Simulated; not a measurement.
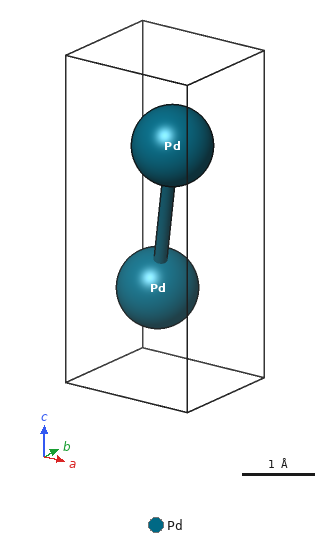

Fig. 1: The structure as given in the input (ball-and-stick view of the cell of the calculation, seen slightly off an axis). Near neighbours in the crystal (not all of them lie inside the picture): Pd has 12 Pd at 2.78 to 2.82 Å.

**Single-point calculation, with input and output: Pd**

- system: Pd (P6₃/mmc, 2 atoms in the cell)
- method: DFT, PBE, plane waves, PAW, spin-polarised

The structure derives from a Materials Project entry.

Input file:
```yaml
crystal:
  lattice:
    - [2.7836650458, 0.0, 0.0]
    - [-1.3918325229, 2.4107246453, 0.0]
    - [0.0, 0.0, 4.628893]
  atoms:
    - { symbol: Pd, position: [0.66666667, 0.33333333, 0.75], spin: 0.41 }
    - { symbol: Pd, position: [0.33333333, 0.66666667, 0.25], spin: 0.41 }
basis:
  ecutwfc: "550 eV"
kpoints:
  mp_grid: { grid: [18, 18, 10] }
hamiltonian:
  xc: pbe
scf:
  occupations: { method: gaussian, width: 0.1 }
  mixing: { preconditioner: kerker_dos }
  convergence: { dr2_threshold: 1.0e-05 }
output:
  forces: true
  eigenvalues: true
  stress: true
magnetization:
  spin_polarized: true
```

Run on 1 thread of Arm Neoverse N1, 24 GiB of memory available, shared host.

Run as:
```bash
dft run input.yaml --threads 1 --pin off --max-ram 2560MiB --backend cpu --events-out ev --progress --plain --runs-dir out
```

What the program printed:
```
Warning: scf.convergence.dr2_threshold = 1e-5 eV is looser than this run's default, which is 1e-7 eV or tighter. The error in the forces grows as the threshold's square root, so leave the key out unless less accurate forces are enough
Warning: output.stress: scf.convergence.dr2_threshold = 1e-5 eV is looser than the 2e-10 eV advised for a printed stress (1e-10 eV for each atom of the cell: 2). What an SCF threshold leaves in a stress goes as its square root, and in the free energy as the threshold itself, and one threshold admits the most on a small cell: of the crystals measured, under no hybrid functional and no lock of the moments, on runs that ended without the residual-converged pass, on stresses that held no estimate of that error, the worst erred by over 100 MPa in a component at 1e-7 eV an atom and by under 5 at 1e-10. Set scf.convergence.dr2_threshold to 2e-10 eV or tighter. The threshold is an SCF's pass mark: one that does not reach it within its budget of iterations ends unconverged, or closes short of it on a stop that the run arms, and scf.convergence.dr2_threshold's page says what that costs each kind of run
Engine: dft, aarch64-unknown-linux-gnu
Pseudopotentials: kind: paw
Pseudopotential: Pd, paw, valence charge 18, recommended cutoff 420 eV (normal), Pd.paw
Functional definition: PBE
  parameter kappa = 0.804
  parameter beta = 0.06672455060314922
  exchange = pbe_x(kappa = kappa, mu = beta*pi^2/3)
  correlation = pbe_c(beta = beta)
Crystal: 2 atoms, lattice volume = 31.063 Å³
Basis set: ecut = 550 eV, 893 PW (Γ), exchange–correlation on 48×48×72 points (8 copies of the dense FFT grid, shifted against one another)
Bands: 23, of which v1, the nominal top of the filled ones, is band 18 counted from 1 (17 counted from 0)
Symmetry: 24 space group operations
Space group: P63/mmc (ITA 194), of the structure as read, at distance tolerance 3.1e-5 Å
Magnetic group: BNS 194.263 (UNI 1493), of the structure as read, at distance tolerance 3.1e-5 Å
k-points: 222 of 3240
Non-local potential: Pd, projectors of the file, l = 0: 2, l = 1: 2, l = 2: 2, l = 3: 1
PAW form: soft (Blöchl's): semilocal exchange-correlation on the pseudo side does not see the compensation charge
PAW one-centre angular grid: Pd, 590 points (default); XC on 64 Gauss nodes
Initial density: superposition of atomic densities (chi_scale 0.1, normalization cell)
Starting moments: Σ|m| = 0.82 μB on 2 of 2 sites
Initial wavefunctions: pseudopotential atomic-orbital guess
Functional: x = pbe(κ = 0.804, μ = 0.2195149727645171), c = pbe(β = 0.06672455060314922)
spin=Collinear: DOS-adaptive Kerker preconditioning applied to the charge; magnetization (m = ρ↑ − ρ↓) channel mixes plain (no charge-response kernel on spin).
SCF iter   1: F=—  HF=-13947.501527 eV  |F-HF|=—  |Δ(HF+E_count)|=         —  Δρ=7.82e-2 (↑7.82e-2 ↓7.22e-2)  dr2=7.23e0  dr2_m=9.93e-3  M=0.684 μB ∫|m|=0.694 μB  β_m=0.30  ethr=3.10e-3  ⟨swp⟩=5.0  Hψ=45120  notcnv=0
SCF iter   2: F=—  HF=-13946.848174 eV  |F-HF|=—  |Δ(HF+E_count)|=   6.53e-1  Δρ=6.20e-2 (↑6.20e-2 ↓5.87e-2)  dr2=4.74e0  dr2_m=4.70e-3  M=0.681 μB ∫|m|=0.699 μB  β_m=0.30  ethr=3.10e-3  ⟨swp⟩=2.0  Hψ=15510  notcnv=0  defer=209
spin-set hold released at iteration 2 (site moments show no strong build): the magnetisation degrees of freedom join the quasi-Newton model from the next iteration; the mixer history was kept
SCF iter   3: F=—  HF=-13945.302913 eV  |F-HF|=—  |Δ(HF+E_count)|=    1.55e0  Δρ=1.98e-2 (↑1.76e-2 ↓1.98e-2)  dr2=1.76e-1  dr2_m=1.53e-3  M=0.703 μB ∫|m|=0.726 μB  β_m=0.30  ethr=3.10e-3  ⟨swp⟩=2.8  Hψ=19717  notcnv=0  defer=213
SCF iter   4: F=—  HF=-13945.554455 eV  |F-HF|=—  |Δ(HF+E_count)|=   2.52e-1  Δρ=1.54e-2 (↑1.10e-2 ↓1.54e-2)  dr2=9.63e-2  dr2_m=4.93e-3  M=0.720 μB ∫|m|=0.734 μB  β_m=0.65  ethr=4.88e-4  ⟨swp⟩=2.5  Hψ=16779  notcnv=0  defer=235
SCF iter   5: F=—  HF=-13945.644226 eV  |F-HF|=—  |Δ(HF+E_count)|=   8.98e-2  Δρ=6.80e-3 (↑4.53e-3 ↓6.80e-3)  dr2=1.85e-2  dr2_m=2.16e-3  M=0.722 μB ∫|m|=0.746 μB  β_m=0.82  ethr=2.67e-4  ⟨swp⟩=2.5  Hψ=16182  notcnv=0  defer=235
SCF iter   6: F=—  HF=-13945.654078 eV  |F-HF|=—  |Δ(HF+E_count)|=   9.85e-3  Δρ=1.80e-3 (↑1.64e-3 ↓1.80e-3)  dr2=2.98e-3  dr2_m=4.33e-5  M=0.716 μB ∫|m|=0.760 μB  β_m=0.91  ethr=5.13e-5  ⟨swp⟩=1.6  Hψ=11080  notcnv=0  defer=235
SCF iter   7: F=—  HF=-13945.655585 eV  |F-HF|=—  |Δ(HF+E_count)|=   1.51e-3  Δρ=8.03e-4 (↑8.03e-4 ↓7.66e-4)  dr2=5.68e-4  dr2_m=1.52e-5  M=0.725 μB ∫|m|=0.772 μB  β_m=0.96  ethr=8.28e-6  ⟨swp⟩=2.2  Hψ=14446  notcnv=0  defer=235
SCF iter   8: F=—  HF=-13945.655768 eV  |F-HF|=—  |Δ(HF+E_count)|=   1.83e-4  Δρ=3.07e-4 (↑3.07e-4 ↓2.83e-4)  dr2=8.12e-5  dr2_m=3.43e-7  M=0.731 μB ∫|m|=0.778 μB  β_m=0.98  ethr=1.58e-6  ⟨swp⟩=2.1  Hψ=11685  notcnv=0  defer=235
SCF iter   9: F=—  HF=-13945.655785 eV  |F-HF|=—  |Δ(HF+E_count)|=   1.74e-5  Δρ=1.20e-4 (↑1.05e-4 ↓1.20e-4)  dr2=1.22e-5  dr2_m=1.88e-7  M=0.732 μB ∫|m|=0.779 μB  β_m=0.99  ethr=2.26e-7  ⟨swp⟩=2.0  Hψ=12693  notcnv=0  defer=235
SCF iter  10: F=—  HF=-13945.655786 eV  |F-HF|=—  |Δ(HF+E_count)|=   3.24e-7  Δρ=5.08e-5 (↑4.56e-5 ↓5.08e-5)  dr2=1.93e-6  dr2_m=5.61e-8  M=0.732 μB ∫|m|=0.778 μB  β_m=0.99  ethr=2.78e-8  ⟨swp⟩=6.3  Hψ=38873  notcnv=0
SCF iter  11: F=-13945.655786 eV  HF=-13945.655786 eV  |F-HF|=5.08e-8  |Δ(HF+E_count)|=   1.24e-7  Δρ=1.66e-5 (↑1.66e-5 ↓1.62e-5)  dr2=2.44e-7  dr2_m=2.97e-9  M=0.732 μB ∫|m|=0.778 μB  ethr=5.36e-9  ⟨swp⟩=4.0  Hψ=32564  notcnv=0
SCF 1 converged in 11 iterations: F = -13945.655786 eV  dr2 = 2.44e-7
  greatest PAW one-centre occupation: 0.999 electrons in one spin orbital (limit 2), on the Pd atom at site 1 (counted from 0), in its partial waves of l = 0
```

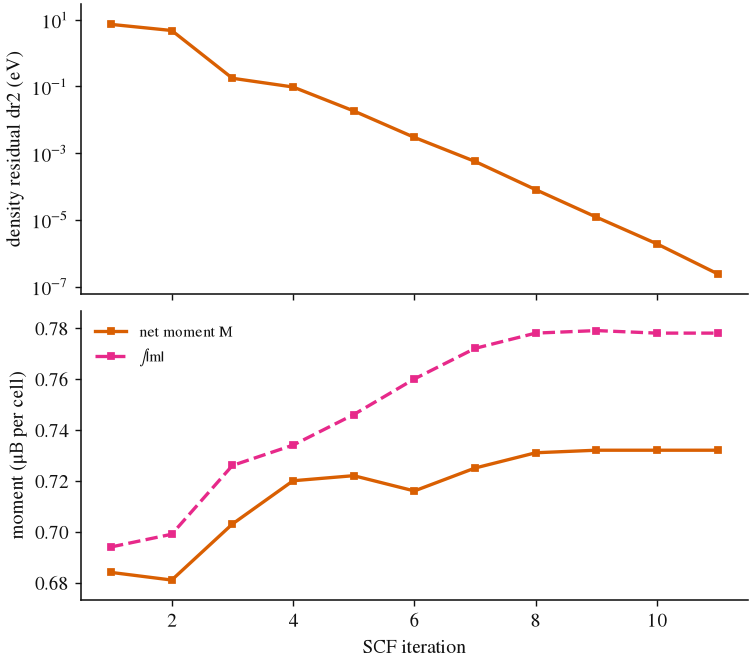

Fig. 2: Convergence of the self-consistent field: density residual dr2 and magnetic moment against the SCF iteration. The residual falls at every step. The net moment stays at 0.7 μB per cell.

```
SCF converged after 11 iterations
Magnetization: 0.7317 μB (18.3658 up, 17.6342 down)
Absolute magnetization: 0.7783 μB (∫|ρ↑−ρ↓|, with the PAW one-centre terms)
Spin contamination: 0.0020 ħ² per cell (⟨S²⟩ above its minimum at these occupations)
Per-site moments (μB) at R_I (Å): [(0.3759706513129702, 1.1482618313949833), (0.37597065131297036, 1.1482618313949833)]
Free energy (F): -13945.655786 eV
Harris-Foulkes:  -13945.655786 eV  (|F-HF|=5.08e-8)
Internal energy: -13945.636301 eV  (E = F + TS)
E sigma→0 (E₀):  -13945.646043 eV
Entropy (-TS):   -0.019485 eV (-9.742 meV/atom)
Fermi energy:    18.512874 eV
--- Per-component energies (eV) ---
  E_band       = -313.935141
  E_kinetic    = 1026.372655
  E_local      = -3643.913949  (includes V_loc(G=0)·N_el)
  E_nonlocal   = 434.300416
  E_hartree    = 1475.322562
  E_xc         = -336.773288
  E_vxc        = -422.450730  (∫ρ·V_xc dr)
  E_paw        = -7500.472345  (= ΣΔE_a)
  E_vpaw       = -658.895467  (= ΣTr[D̂ρ^β])
  E_aug_tail   = 0.000098  (compensation charges beyond the density's cutoff)
  E_ewald      = -5400.472451
  E_smearing   = -0.019485  (= −TS)
  E_closure    = -0.000000  (closes the sum)
  Σ components = -13945.655786   (vs F -13945.655786, Δ=0.00e0)
--- Forces (eV/Å), atoms counted from 1 ---
  atom   1  Pd     0.00000000    -0.00000000     0.00000000
  atom   2  Pd    -0.00000000     0.00000000     0.00000000
  max |Σ_I F_I| component: 9.25e-18 eV/Å
--- Stress (GPa, compression-positive) ---
       -1.186142      -0.000000       0.000000
        0.000000      -1.186142       0.000000
        0.000000       0.000000      -0.996719
  P = ⅓ Tr σ = -1.1230 GPa (-11.230 kbar)
--- Band table (eV; the first three rows and the last of 444) ---
  k-point 0 ↑: bands = ["-65.6245", "-65.5853", "-31.4572", "-31.2254", "-31.2254", "-31.1813", "-31.1813", "-31.1354", "11.7045", "13.4621", "15.6265", "15.8269", "15.8269", "16.1504", "16.1504", "16.8033", "16.8033", "18.1267", "18.1267", "19.4476", "25.0300", "35.4195", "36.9647"]
  k-point 1 ↑: bands = ["-65.6235", "-65.5862", "-31.4494", "-31.2243", "-31.2243", "-31.1824", "-31.1824", "-31.1434", "11.7892", "13.4775", "15.6042", "15.8056", "15.8056", "16.1243", "16.1243", "16.8671", "16.8671", "18.1162", "18.1162", "19.0340", "25.5731", "35.2433", "37.0880"]
  k-point 2 ↑: bands = ["-65.6208", "-65.5890", "-31.4269", "-31.2212", "-31.2212", "-31.1855", "-31.1855", "-31.1666", "12.0359", "13.5147", "15.5473", "15.7637", "15.7637", "16.0540", "16.0540", "17.0321", "17.0321", "18.0788", "18.0788", "18.1183", "26.8800", "34.8896", "37.0640"]
  k-point 221 ↓: bands = ["-65.2639", "-65.2639", "-31.1257", "-31.1257", "-31.0772", "-31.0772", "-30.9086", "-30.9086", "14.8123", "14.8123", "15.2202", "15.2202", "16.0094", "16.0094", "16.9399", "16.9399", "18.4758", "18.4758", "25.3116", "25.3116", "27.0316", "27.0316", "27.5671"]
```

Summary:

```json
{"quantity": "outcome", "value": "converged"}
{"quantity": "space group (tolerance 0.01 Å)", "value": "P6₃/mmc (194)"}
{"quantity": "electrons treated", "value": "36"}
{"quantity": "free energy", "value": "−13945.6558 eV"}
{"quantity": "Fermi energy", "value": "18.513 eV"}
{"quantity": "gap on the k-point mesh", "value": "none (metallic)"}
{"quantity": "net moment of the cell", "value": "0.73 μB"}
{"quantity": "integrated absolute moment", "value": "0.78 μB"}
{"quantity": "pressure", "value": "−1.12 GPa"}
{"quantity": "largest force (length of the vector)", "value": "under 0.001 eV/Å"}
{"quantity": "wall time", "value": "46 s"}
{"quantity": "peak memory", "value": "0.54 GiB"}
```

Remarks:

Settings chosen away from the usual ones: scf.mixing.preconditioner set to kerker_dos; scf.convergence.dr2_threshold set to 1e-05; basis.ecutwfc set to 550 eV (from 420). These settings are looser than, or depart from, a standard set-up, so the numbers are not reference values for this system. The program warns: the SCF threshold is loose for the printed forces; the SCF threshold is looser than advised for the printed stress.
